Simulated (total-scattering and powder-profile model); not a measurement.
# Small-angle scattering by a nanoparticle of MgCd

A sphere 1.2 nm across, with 39 atoms, was cut from crystalline MgCd, and its scattering of X-rays was summed over all pairs of atoms. It lies in vacuum.

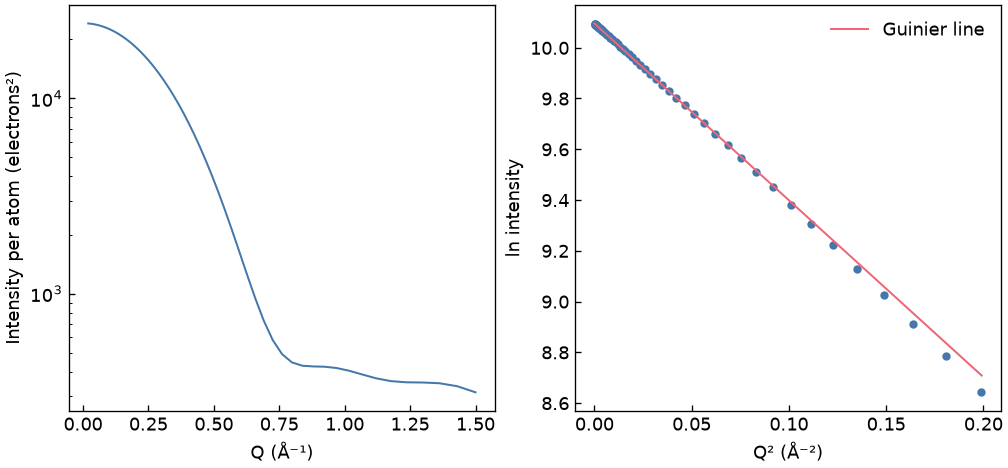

At small Q the intensity follows exp(−Q²R_g²/3). The slope of ln I against Q² is −7.0 Å², so R_g = √(3 × 7.0) = 4.6 Å; the atoms' positions give 4.5 Å. For a smooth sphere R_g = √(3/5) R, 4.6 Å for the radius of 6 Å. The structure is taken as given: this run doesn't tell whether it is the form that the compound takes at room conditions.

Unless a measurement is named, the values are calculated.

Measured cost of a run of the study that this comes from (pymatgen, X-ray powder pattern, MgCd): 1.5 s on 1 thread of Arm Neoverse V1, shared host.
